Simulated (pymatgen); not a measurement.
# TiMn₂ with part of its Ti replaced by Si

TiMn₂, hexagonal, space group P6₃/mmc (No. 194), with a = 4.820 Å and c = 7.915 Å. Kinematic patterns for neutrons of 1 Å, with 30 % of the Ti atoms replaced at random by Si. Each pattern is scaled to its strongest line.

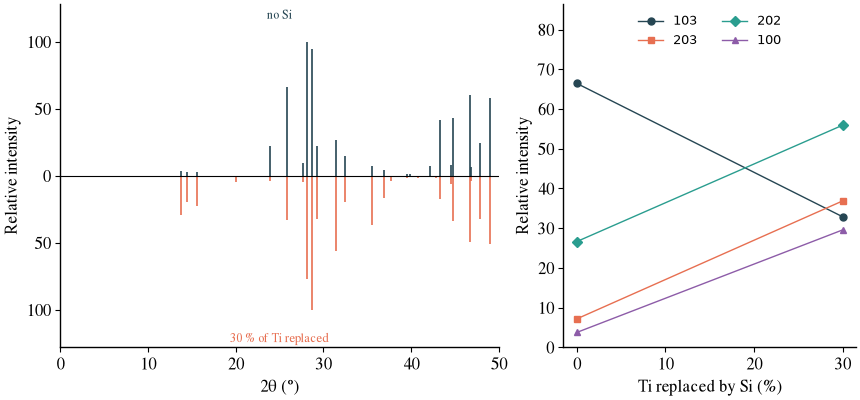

(103) at 25.91° changes most, from 66 % of the strongest line to 33 %. For neutrons Ti has a scattering length of −3.4 fm and Si one of 4.1 fm, so the site's average goes to −1.2 fm. The cell was kept fixed, so the lines stay where they are; in a real solid solution the lattice constants would change too and shift them.

Unless a measurement is named, the values are calculated.

Wall times of the underlying runs (pymatgen, neutron powder pattern, TiMn2): 2 runs, 1.2 to 1.3 s each, on 1 thread of Arm Neoverse V2, shared host.
